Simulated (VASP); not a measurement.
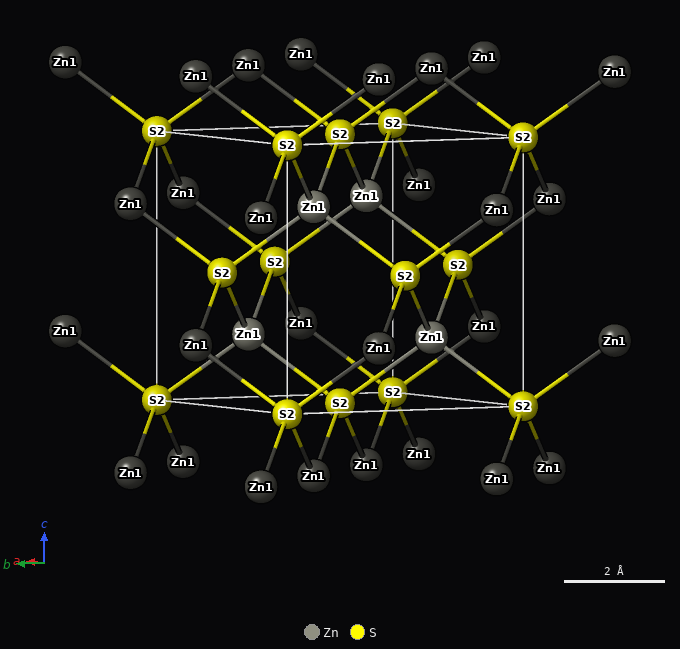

The structure as given in the input (ball-and-stick view of the cell 4 times as large as that of the calculation, set on its symmetry axes, seen at an oblique angle; neighbours outside the cell are drawn fainter; atoms are numbered from 1 in the order of the input). Near neighbours in the crystal (not all of them lie inside the picture): Zn has 4 S at 2.34 Å; S has 4 Zn at 2.34 Å.

ZnS: NMR shielding calculation

System: ZnS (F-43m, 2 atoms in the cell).
Method: Kohn-Sham DFT of a periodic cell, PBE, VASP PAW PBE potentials, recommended, no spin polarisation (VASP 6.6.1).

The structure derives from an entry of the Crystallography Open Database.

**INCAR**
```
PREC = Accurate
ENCUT = 520
EDIFF = 1E-8
ISMEAR = 0
SIGMA = 0.02
LREAL = F
LASPH = T
NELM = 60
ALGO = Normal
ISIF = 2
LWAVE = F
LCHARG = F
GGA = PE
LCHIMAG = T
DQ = 0.001
ICHIBARE = 1
LNMR_SYM_RED = T
```

**KPOINTS**
```
regular mesh
0
Gamma
  7 7 7
```

**POSCAR**
```
ZnS
1.0
    0.0000000000      2.7020000000      2.7020000000
    2.7020000000      0.0000000000      2.7020000000
    2.7020000000      2.7020000000      0.0000000000
Zn S
1 1
Direct
    0.7500000000      0.7500000000      0.7500000000
    0.0000000000      0.0000000000      0.0000000000
```

Run on 1 thread of Intel Xeon (Sapphire Rapids), 256 GiB of memory available, shared host.

Run as:
```bash
cat potpaw_PBE.64/Zn/POTCAR potpaw_PBE.64/S/POTCAR > POTCAR
mpirun -np 1 vasp_std > vasp.out
```

**OSZICAR**
```
N       E                     dE             d eps       ncg     rms          rms(c)
DAV:   1     0.817220863962E+02    0.81722E+02   -0.88157E+03   520   0.163E+03
DAV:   2    -0.146213071508E+01   -0.83184E+02   -0.78886E+02   550   0.286E+02
DAV:   3    -0.719738879281E+01   -0.57353E+01   -0.56991E+01   650   0.715E+01
DAV:   4    -0.727308120905E+01   -0.75692E-01   -0.75644E-01   560   0.865E+00
DAV:   5    -0.727406951129E+01   -0.98830E-03   -0.98828E-03   655   0.988E-01    0.686E+00
DAV:   6    -0.686279841797E+01    0.41127E+00   -0.96148E-01   764   0.369E+01    0.536E+00
DAV:   7    -0.684660298396E+01    0.16195E-01   -0.34214E-01   540   0.573E+00    0.273E+00
DAV:   8    -0.684598148002E+01    0.62150E-03   -0.55405E-03   585   0.725E-01    0.802E-01
DAV:   9    -0.684626534241E+01   -0.28386E-03   -0.11388E-03   590   0.320E-01    0.119E-01
DAV:  10    -0.684640992085E+01   -0.14458E-03   -0.13974E-04   585   0.133E-01    0.611E-02
[... 250 further cycles ...]
RMM:   1    -0.487812768132E+02   -0.48781E+02   -0.97878E+01   919   0.513E+01
RMM:   2    -0.509903298159E+02   -0.22091E+01   -0.42379E+00  1000   0.970E+00
RMM:   3    -0.510766325162E+02   -0.86303E-01   -0.15745E-01  1005   0.170E+00
RMM:   4    -0.510817628286E+02   -0.51303E-02   -0.11085E-02  1014   0.371E-01
RMM:   5    -0.510821681105E+02   -0.40528E-03   -0.81463E-04  1016   0.866E-02
RMM:   6    -0.510822017636E+02   -0.33653E-04   -0.68464E-05  1015   0.226E-02
RMM:   7    -0.510822051417E+02   -0.33781E-05   -0.73489E-06   978   0.604E-03
RMM:   8    -0.510822054729E+02   -0.33120E-06   -0.61236E-07   771   0.168E-03
RMM:   9    -0.510822055065E+02   -0.33598E-07   -0.71115E-08   587   0.550E-04
RMM:  10    -0.510822055102E+02   -0.37278E-08   -0.74363E-09   542   0.266E-04
       N       E                     dE             d eps       ncg     rms
RLQ:   1    -0.430577656691E+01   -0.43058E+01   -0.30443E+01   585   0.752E+01
RLQ:   2    -0.445602843877E+01   -0.15025E+00   -0.32403E-01   927   0.334E+00
RLQ:   3    -0.446113401742E+01   -0.51056E-02   -0.70366E-03   933   0.564E-01
RLQ:   4    -0.446132824604E+01   -0.19423E-03   -0.49626E-04   932   0.865E-02
RLQ:   5    -0.446134016554E+01   -0.11919E-04   -0.19364E-05   926   0.172E-02
RLQ:   6    -0.446134077074E+01   -0.60520E-06   -0.12700E-06   880   0.393E-03
RLQ:   7    -0.446134082898E+01   -0.58240E-07   -0.15650E-07   710   0.915E-04
RLQ:   8    -0.446134083437E+01   -0.53904E-08   -0.98510E-09   425   0.275E-04
```

**Parts of OUTCAR**
```
PREC = Accurate
   ENCUT = 520
   EDIFF = 1E-8
   ISMEAR = 0
   LREAL = F
   LASPH = T
   NELM = 60
   ISIF = 2
   GGA = PE

 ion  position               nearest neighbor table
   1  0.750  0.750  0.750-   2 2.34   2 2.34   2 2.34   2 2.34
   2  0.000  0.000  0.000-   1 2.34   1 2.34   1 2.34   1 2.34

  LATTYP: Found a face centered cubic cell.
 ALAT       =     5.4040000000

  Lattice vectors:

 A1 = (   0.0000000000,   2.7020000000,   2.7020000000)
 A2 = (   2.7020000000,   0.0000000000,   2.7020000000)
 A3 = (   2.7020000000,   2.7020000000,   0.0000000000)

Analysis of symmetry for initial positions (statically):
=====================================================================
 Subroutine PRICEL returns:
 Original cell was already a primitive cell.

 Routine SETGRP: Setting up the symmetry group for a
 face centered cubic supercell.

 Subroutine GETGRP returns: Found 24 space group operations
 (whereof 24 operations were pure point group operations)
 out of a pool of 48 trial point group operations.

The static configuration has the point symmetry T_d .

Analysis of symmetry for dynamics (positions and initial velocities):
=====================================================================
 Subroutine PRICEL returns:
 Original cell was already a primitive cell.

 Routine SETGRP: Setting up the symmetry group for a
 face centered cubic supercell.

 Subroutine GETGRP returns: Found 24 space group operations
 (whereof 24 operations were pure point group operations)
 out of a pool of 48 trial point group operations.

The dynamic configuration has the point symmetry T_d .

 Subroutine INISYM returns: Found 24 space group operations
 (whereof 24 operations are pure point group operations),
 and found     1 'primitive' translations

----------------------------------------------------------------------------------------

                                     Primitive cell

  volume of cell :      39.4535

  direct lattice vectors                    reciprocal lattice vectors
     0.000000000  2.702000000  2.702000000    -0.185048113  0.185048113  0.185048113
     2.702000000  0.000000000  2.702000000     0.185048113 -0.185048113  0.185048113
     2.702000000  2.702000000  0.000000000     0.185048113  0.185048113 -0.185048113

  length of vectors
     3.821205046  3.821205046  3.821205046     0.320512733  0.320512733  0.320512733

  position of ions in fractional coordinates (direct lattice)
     0.750000000  0.750000000  0.750000000
     0.000000000  0.000000000  0.000000000

  ion indices of the primitive-cell ions
   primitive index   ion index
                 1           1
                 2           2

----------------------------------------------------------------------------------------

 KPOINTS: regular mesh

Automatic generation of k-mesh.
 Grid dimensions read from file:
 generate k-points for:    7    7    7

 Generating k-lattice:

  Cartesian coordinates                     Fractional coordinates (reciprocal lattice)
    -0.026435445  0.026435445  0.026435445     0.142857143  0.000000000  0.000000000
     0.026435445 -0.026435445  0.026435445     0.000000000  0.142857143  0.000000000
     0.026435445  0.026435445 -0.026435445     0.000000000  0.000000000  0.142857143

  Length of vectors
     0.045787533  0.045787533  0.045787533

  Shift w.r.t. Gamma in fractional coordinates (k-lattice)
     0.000000000  0.000000000  0.000000000

 Subroutine IBZKPT returns following result:
 ===========================================

 Found     20 irreducible k-points:

 Following reciprocal coordinates:
            Coordinates               Weight
  0.000000  0.000000  0.000000      1.000000
  0.142857  0.000000  0.000000      8.000000
  0.285714  0.000000  0.000000      8.000000
  0.428571  0.000000  0.000000      8.000000
  0.142857  0.142857  0.000000      6.000000
  0.285714  0.142857  0.000000     24.000000
  0.428571  0.142857  0.000000     24.000000
 -0.428571  0.142857  0.000000     24.000000
 -0.285714  0.142857  0.000000     24.000000
 -0.142857  0.142857  0.000000     12.000000
  0.285714  0.285714  0.000000      6.000000
  0.428571  0.285714  0.000000     24.000000
 -0.428571  0.285714  0.000000     24.000000
 -0.285714  0.285714  0.000000     12.000000
  0.428571  0.428571  0.000000      6.000000
 -0.428571  0.428571  0.000000     12.000000
  0.428571  0.285714  0.142857     24.000000
 -0.428571  0.285714  0.142857     48.000000
 -0.428571  0.428571  0.142857     24.000000
 -0.285714  0.428571  0.142857     24.000000
   k-points           NKPTS =     20   k-points in BZ     NKDIM =     20   number of bands    NBANDS=     13
   number of dos      NEDOS =    301   number of ions     NIONS =      2
   total plane-waves  NPLWV =  21952
   dimension x,y,z NGX =    28 NGY =   28 NGZ =   28
   dimension x,y,z NGXF=    56 NGYF=   56 NGZF=   56
   ions per type =               1   1
   NGX,Y,Z   is equivalent  to a cutoff of  12.18, 12.18, 12.18 a.u.
   NGXF,Y,Z  is equivalent  to a cutoff of  24.36, 24.36, 24.36 a.u.
 SYSTEM =  unknown system
   PREC   = accura    normal or accurate (medium, high low for compatibility)
   ISTART =      0    job   : 0-new  1-cont  2-samecut
   ICHARG =      2    charge: 1-file 2-atom 10-const
   ISPIN  =      1    spin polarized calculation?
   LNONCOLLINEAR =      F non collinear calculations
   LSORBIT =      F    spin-orbit coupling
   LASPH  =      T    aspherical Exc in radial PAW
   ENCUT  =  520.0 eV  38.22 Ry    6.18 a.u.   7.10  7.10  7.10*2*pi/ulx,y,z
   NELM   =     60;   NELMIN=  2; NELMDL= -5     # of ELM steps
   EDIFF  = 0.1E-07   stopping-criterion for ELM
   LREAL  =      F    real-space projection
   EDIFFG = 0.1E-06   stopping-criterion for IOM
   NSW    =      0    number of steps for IOM
   IBRION =     -1    ionic relax: 0-MD 1-quasi-New 2-CG
   NFREE  =      0    steps in history (QN), initial steepest desc. (CG)
   ISIF   =      2    stress and relaxation
   ISYM   =      2    0-nonsym 1-usesym 2-fastsym
   POTIM  = 0.5000    time-step for ionic-motion
   TEBEG  =    0.0;   TEEND  =   0.0 temperature during run
   PSTRESS=    0.0 pullay stress
   NELECT =      18.0000    total number of electrons
   NUPDOWN=      -1.0000    fix difference up-down
   EMIN   =  10.00;   EMAX   =-10.00  energy-range for DOS
   EFERMI =   0.00;   METHOD = LEGACY
   ISMEAR =     0;   SIGMA  =   0.02  broadening in eV -4-tet -1-fermi 0-gaus
   EFERMI_NEDOS =   21; number of points for ismear=-14 and -15
   IALGO  =     38    algorithm
   IMIX   =      4    mixing-type and parameters
     AMIX     =   0.40;   BMIX     =  1.00
     AMIX_MAG =   1.60;   BMIX_MAG =  1.00
  volume/ion in A,a.u.               =      19.73       133.12
  Fermi-wavevector in a.u.,A,eV,Ry     =   1.260290  2.381602 21.610537  1.588330
  Thomas-Fermi vector in A             =   2.393807
   LORBIT       =      0    0 simple, 1 ext, 2 COOP (PROOUT), +10 PAW based schemes
   GGA     = PE    functional components
   LHFCALC =     F    Hartree Fock is set to
   AEXX    =    0.0000 exact exchange contribution
   IVDW    =     0    specifies the selected vdW correction
   LEPSILON=     F    determine dielectric tensor
   LRPA    =     F    only Hartree local field effects (RPA)
 non-spin polarized calculation
 Gauss-broadening in eV      SIGMA  =   0.02
  energy-cutoff  :      520.00
  volume of cell :       39.45
 maximum number of plane-waves:      1073
   NGX = 15   NGY = 15   NGZ = 15

 number of electron      18.0000000 magnetization

 Free energy of the ion-electron system (eV)
  ---------------------------------------------------
  ext. energy  EPLUGINS =         0.00000000
  ---------------------------------------------------
  free energy    TOTEN  =        -6.84642955 eV

  energy without entropy =       -6.84642955  energy(sigma->0) =       -6.84642955

 E-fermi :   2.2087     XC(G=0):  -9.6296     alpha+bet : -8.0570

 val. band max:        2.1072913317   @ k =   0.0000   0.0000   0.0000
 cond. band min:       4.2217252069   @ k =   0.0000   0.0000   0.0000
 fundamental gap:      2.1144338752
 Fermi energy:         2.2086899677

 k-point     1 :       0.0000    0.0000    0.0000
  band No.  band energies     occupation
      1     -11.0329      2.00000
      2      -4.2318      2.00000
      3      -4.2318      2.00000
      4      -4.2318      2.00000
      5      -3.7336      2.00000
      6      -3.7336      2.00000
      7       2.1073      2.00000
      8       2.1073      2.00000
      9       2.1073      2.00000
     10       4.2217      0.00000
     11       8.5036      0.00000
     12       8.5036      0.00000
     13       8.5036      0.00000

 k-point     2 :       0.1429    0.0000    0.0000
  band No.  band energies     occupation
      1     -10.8819      2.00000
      2      -4.2287      2.00000
      3      -4.2049      2.00000
      4      -4.2049      2.00000
      5      -3.7354      2.00000
      6      -3.7354      2.00000
      7       0.7516      2.00000
      8       1.9197      2.00000
      9       1.9197      2.00000
     10       5.1771      0.00000
     11       8.4293      0.00000
     12       8.8206      0.00000
     13       8.8206      0.00000

 k-point     3 :       0.2857    0.0000    0.0000
  band No.  band energies     occupation
      1     -10.5073      2.00000
      2      -4.1520      2.00000
      3      -4.1520      2.00000
      4      -4.1455      2.00000
      5      -3.7284      2.00000
      6      -3.7284      2.00000
      7      -1.1955      2.00000
      8       1.5458      2.00000
      9       1.5458      2.00000
     10       5.5859      0.00000
     11       9.1609      0.00000
     12       9.1609      0.00000
     13       9.4204      0.00000

 k-point     4 :       0.4286    0.0000    0.0000
  band No.  band energies     occupation
      1     -10.1608      2.00000
      2      -4.1204      2.00000
      3      -4.1204      2.00000
      4      -3.7811      2.00000
      5      -3.7076      2.00000
      6      -3.7076      2.00000
      7      -2.7662      2.00000
      8       1.2788      2.00000
      9       1.2788      2.00000
     10       5.4460      0.00000
     11       9.0650      0.00000
     12       9.0650      0.00000
     13      10.7833      0.00000

 k-point     5 :       0.1429    0.1429    0.0000
  band No.  band energies     occupation
      1     -10.8315      2.00000
      2      -4.2563      2.00000
      3      -4.1810      2.00000
      4      -4.1810      2.00000
      5      -3.7543      2.00000
      6      -3.7194      2.00000
      7       0.8231      2.00000
      8       1.5910      2.00000
      9       1.5910      2.00000
     10       5.6370      0.00000
     11       7.6273      0.00000
     12       9.3107      0.00000
     13       9.3107      0.00000

 [... the levels of 14 k-points are left out ...]

 k-point    20 :      -0.2857    0.4286    0.1429
  band No.  band energies     occupation
      1      -9.8142      2.00000
      2      -4.1080      2.00000
      3      -3.9692      2.00000
      4      -3.7959      2.00000
      5      -3.7470      2.00000
      6      -3.3699      2.00000
      7      -2.4859      2.00000
      8      -0.9349      2.00000
      9      -0.0488      2.00000
     10       7.2126      0.00000
     11       8.3237      0.00000
     12      10.0884      0.00000
     13      11.0558      0.00000

  FORCE on cell =-STRESS in cart. coord.  units (eV):
  Direction    XX          YY          ZZ          XY          YZ          ZX
  --------------------------------------------------------------------------------------
  -------------------------------------------------------------------------------------
  Total        0.4331041      0.4331041      0.4331041     -0.0000000      0.0000000      0.0000000
  in kB       17.5880141     17.5880141     17.5880141     -0.0000000      0.0000000      0.0000000
  external PRESSURE =      17.5880141 kB  Pullay stress =       0.0000000 kB

 VOLUME and BASIS-vectors are now :
 -----------------------------------------------------------------------------
  energy-cutoff  :      520.00
  volume of cell :       39.45
      direct lattice vectors                 reciprocal lattice vectors
     0.000000000  2.702000000  2.702000000    -0.185048113  0.185048113  0.185048113
     2.702000000  0.000000000  2.702000000     0.185048113 -0.185048113  0.185048113
     2.702000000  2.702000000  0.000000000     0.185048113  0.185048113 -0.185048113

 POSITION                                       TOTAL-FORCE (eV/Angst)
 -----------------------------------------------------------------------------------
      4.05300      4.05300      4.05300         0.000000      0.000000      0.000000
      0.00000      0.00000      0.00000        -0.000000     -0.000000      0.000000
 -----------------------------------------------------------------------------------
    total drift:                                0.000001      0.000001      0.000001

  FREE ENERGIE OF THE ION-ELECTRON SYSTEM (eV)
  ---------------------------------------------------
  free  energy   TOTEN  =        -6.8464295541 eV

  energy  without entropy=       -6.8464295541  energy(sigma->0) =       -6.84642955

------------------------ aborting loop because EDIFF is reached ----------------------------------------

  Approximate magnetic susceptibility, pGv (10^-6 cm^3/mole)
     1        -51.455564         -0.000000          0.000000
     2          0.000000        -51.455564         -0.000000
     3          0.000000         -0.000000        -51.455564
 -------------------------------------------------------------
  Approximate magnetic susceptibility, vGv (10^-6 cm^3/mole)
     1        -42.484637         -0.000000         -0.000000
     2          0.000000        -42.484637         -0.000000
     3         -0.000000          0.000000        -42.484637

         principal value                      axis
       (10^-6 cm^3/mole)           x,          y,          z
      --------------------------------------------------------
              -42.484637      0.0000      0.0000      1.0000
              -42.484637      1.0000      0.0000      0.0000
              -42.484637      0.0000      1.0000      0.0000
 -------------------------------------------------------------

 -------------------------------------------------------------
  G=0 CONTRIBUTION TO CHEMICAL SHIELDING (field along BDIR)
  using pGv susceptibility, excluding core contribution
 -------------------------------------------------------------
   BDIR                X                 Y                 Z
 -------------------------------------------------------------
     1         18.143202          0.000000          0.000000
     2         -0.000000         18.143202          0.000000
     3          0.000000          0.000000         18.143202
 -------------------------------------------------------------

  Core NMR properties

  typ  El   Core shielding (ppm)
 ----------------------------
    1  Zn    2276.8014036
    2  S      979.9394389
 ----------------------------

  Core contribution to magnetic susceptibility:     -5.63  10^-6 cm^3/mole
 --------------------------------------------------------------------------

  CSA tensor (J. Mason, Solid State Nucl. Magn. Reson. 2, 285 (1993))
  for chemical shielding  (including the isotropic core contribution)

  BDIR labels direction of applied magnetic field (i.e. B0)
  For BDIR==1, B0 along x-axis, etc.
  Induced field listed along cartesian directions for each BDIR
 ------------------------------------------------------------------------------------------
                 EXCLUDING G=0 CONTRIBUTION              INCLUDING G=0 CONTRIBUTION
 ------------------------------------------------------------------------------------------
  ion  BDIR            X           Y           Z                X           Y           Z
          (   iso_shield        span        skew ) (   iso_shield        span        skew )
 ------------------------------------------------------------------------------------------
    1     1    1229.6207      0.0000      0.0000        1249.7503      0.0000      0.0000
          2       0.0000   1229.6207      0.0000           0.0000   1249.7503      0.0000
          3       0.0000      0.0000   1229.6207           0.0000      0.0000   1249.7503
          (    1229.6207      0.0000      0.0000 ) (    1249.7503      0.0000      0.0000 )

    2     1     557.5106     -0.0000      0.0000         577.6403     -0.0000      0.0000
          2       0.0000    557.5106     -0.0000           0.0000    577.6403     -0.0000
          3       0.0000      0.0000    557.5106           0.0000      0.0000    577.6403
          (     557.5106      0.0000      0.0000 ) (     577.6403      0.0000      0.0000 )
 ------------------------------------------------------------------------------------------
  IF SPAN.EQ.0, THEN SKEW IS ILL-DEFINED
 ------------------------------------------------------------------------------------------
```

**CONTCAR**
```
ZnS
   1.00000000000000
     0.0000000000000000    2.7020000000000000    2.7020000000000000
     2.7020000000000000    0.0000000000000000    2.7020000000000000
     2.7020000000000000    2.7020000000000000    0.0000000000000000
  Zn              S
     1     1
Direct
     0.7500000000000000    0.7500000000000000    0.7500000000000000
     0.0000000000000000    0.0000000000000000    0.0000000000000000

  0.00000000E+00  0.00000000E+00  0.00000000E+00
  0.00000000E+00  0.00000000E+00  0.00000000E+00
```

**Summary**

| quantity | value |
| --- | --- |
| outcome | converged |
| space group (tolerance 0.01 Å) | F-43m (216) |
| electrons treated | 18 |
| Fermi energy of the self-consistent step | 2.209 eV |
| wall time | 2.9 min |
| peak memory | 0.2 GiB |
